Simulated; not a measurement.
# Which axis? Three views of Ti

Ulvospinel (Ti) (space group P6₃/mmc, No. 194), with a = 2.864 Å and c = 4.534 Å. Cell and atoms were relaxed with LDA.

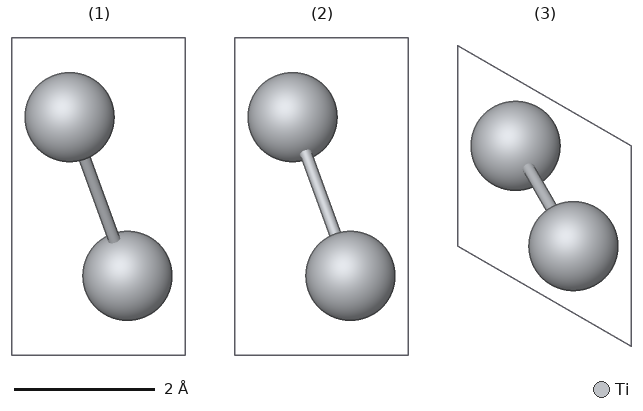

**Which panel looks down c?** Panel (3). Down c the outline of a hexagonal cell is a rhombus with angles of 60° and 120°, 2.86 Å on a side. The other two show rectangles of 2.48 by 4.53 Å, since a and b make an angle of 120° and so one of them is seen foreshortened.

Measured cost: 23 s on 4 threads of Arm Neoverse V1, shared host (cell relaxation, LDA, Ti, 2 atoms, k-mesh 21×21×12, cutoff 420 eV).
